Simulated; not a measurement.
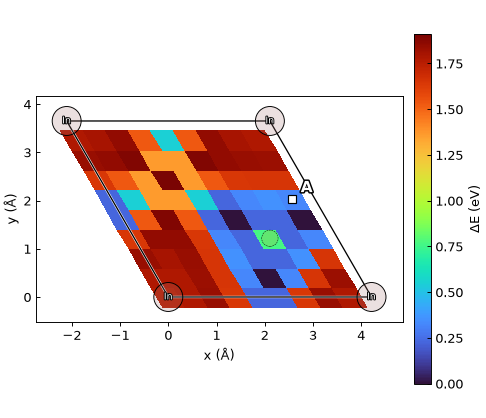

N on an InP(111) slab cut from the F-43m phase, its upper half relaxed before the scan (4 atoms of substrate and one adsorbate in a 1 × 1 cell). N is moved over the surface cell; relaxed at each place: the height of the adsorbate's atoms; substrate rigid; the origin of the map has the adsorbate above In4. Places are given modulo a cell vector. The map is drawn in real space over the plane of the surface. The scan uses a 9 × 9 grid; 19 points were computed and 62 follow by symmetry. Energies: eV, counted from the lowest grid point. Energies and slopes of some neighbouring points disagree (a jump in structure or state, or too coarse a mesh). At some places the adsorbate sinks to or below the level of the top layer. The magnetic moment jumps between some neighbouring points. With one adsorbate in each 1 × 1 cell, its nearest image is 4.2 Å away, so neighbouring adsorbates interact. Level of theory: DFT PBE, scalar-relativistic, plane waves, PAW. Settings: cutoff 420 eV, k-mesh 9×9×1, gaussian smearing 0.05 eV, spin-polarised.

In the figure: one coloured cell a grid point, labelled circles for the atoms of the top layer and small ones for the second layer, the outline of one cell of the plane, the point A.

Q: Which way does the force act at A, and how strong is it?

A: A, at (8/9, 5/9) of the cell vectors, is not a stationary point. The computed force is 3 eV/Å in the plane, pointing down in the picture (components 0.3 and −3.0 eV/Å).

PAW datasets: the set soft_1.

Timing: the run behind this (5 atoms in its input) needed 52 min (wall time) on 2 threads of Arm Neoverse V2. Command: `dft run input.yaml --threads 2 --pin off --max-ram 6144MiB --backend cpu --events-out ev --progress --plain --runs-dir out`. The host was shared with other jobs. The program was a development build.
